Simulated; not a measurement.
# Phonons of Zn with PBE+D3(BJ) and PBE

Zinc (Zn) in the hexagonal space group P6₃/mmc. Each set was computed at the lattice constants that its functional gives at zero pressure. Both runs share their settings: phonons from force constants that density-functional perturbation theory gave on 6 × 6 × 2 wavevectors.

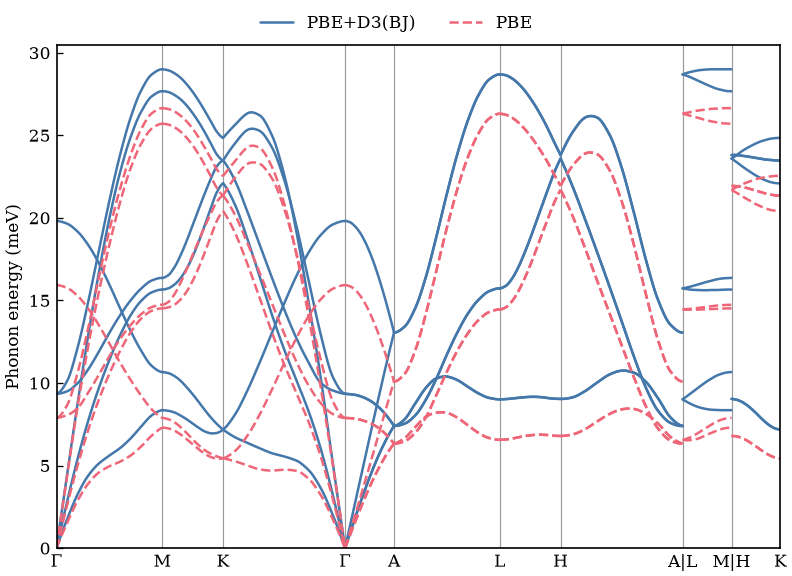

```
functional            lattice constants  highest frequency on the path
PBE+D3(BJ)  a = 2.606 Å and c = 4.869 Å                       29.0 meV
       PBE  a = 2.640 Å and c = 5.065 Å                       26.6 meV
```

The larger the cell, the lower the top of the spectrum: from PBE+D3(BJ) to PBE the volume grows by 6.8 % and the highest frequency falls by 8.1 %. At L the lowest branch lies at 9.0 meV (PBE+D3(BJ)) and 6.6 meV (PBE).

Measured cost of the runs behind these results (DFPT phonons, Zn, 2 atoms, k-mesh 24×24×10, cutoff 420 eV, q-mesh 6×6×2), on shared hosts:

| level | hardware | wall time |
| --- | --- | --- |
| PBE+D3(BJ) | 4 threads of Arm Neoverse V2 | 11 min |
| PBE | 8 threads of Arm Neoverse V1 | 7.9 min |
